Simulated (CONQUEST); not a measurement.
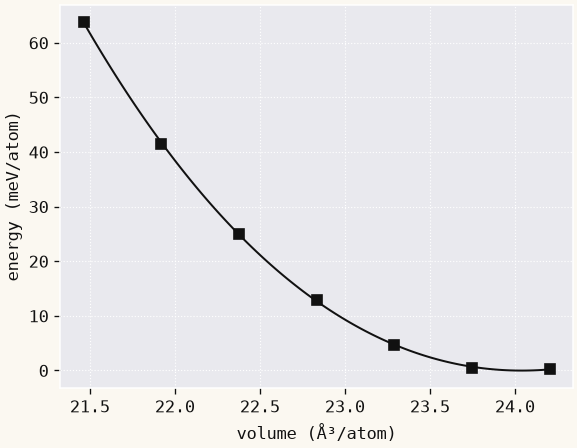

Plotted: energy against volume for Ge, space group P6_3/mmc (No. 194).

The given structure:
```yaml
crystal:
  lattice:
    - [3.99759, 0.00000, 0.00000]
    - [0.00000, 6.59938, 0.00000]
    - [0.00000, 0.00000, 6.92402]
  atoms:
    - { symbol: Ge, position: [0.00000, 0.93710, 0.66667] }
    - { symbol: Ge, position: [0.50000, 0.93710, 0.16667] }
    - { symbol: Ge, position: [0.00000, 0.43710, 0.33333] }
    - { symbol: Ge, position: [0.50000, 0.43710, 0.83333] }
    - { symbol: Ge, position: [0.00000, 0.56290, 0.66667] }
    - { symbol: Ge, position: [0.50000, 0.56290, 0.16667] }
    - { symbol: Ge, position: [0.00000, 0.06290, 0.33333] }
    - { symbol: Ge, position: [0.50000, 0.06290, 0.83333] }
```

Method: DFT in numerical atomic orbitals with pseudopotentials, no spin polarisation; energies at scaled volumes of the given cell, shape and fractions fixed, counted from the fit's minimum, third-order Birch-Murnaghan fit (CONQUEST 1.3). Level: PBE.

k mesh 5×3×3; occupations Fermi–Dirac; smearing width 0.05 eV; potentials PseudoDojo NC PBE; program settings basis DZP, grid points 40,64,72.

From this curve and the settings, what does the calculation give for the pressure at the same points?

The pressure falls from 8.83 GPa at volume 21.46 Å³/atom to −0.54 GPa at 24.20 Å³/atom, and changes sign near 24.03 Å³/atom.

```csv
volume (Å³/atom),pressure (GPa)
21.46,8.83
21.92,6.79
22.38,4.93
22.83,3.62
23.29,2.14
23.75,0.85
24.20,-0.54
```

Caveats: shape and atomic fractions are frozen while scaling, which makes layered, chain and framework solids too stiff.

Time and hardware: the PBE equation of state behind this took 3.7 min on one thread of AMD EPYC 9R45 (Zen 5). The host was shared, so the time is rough.
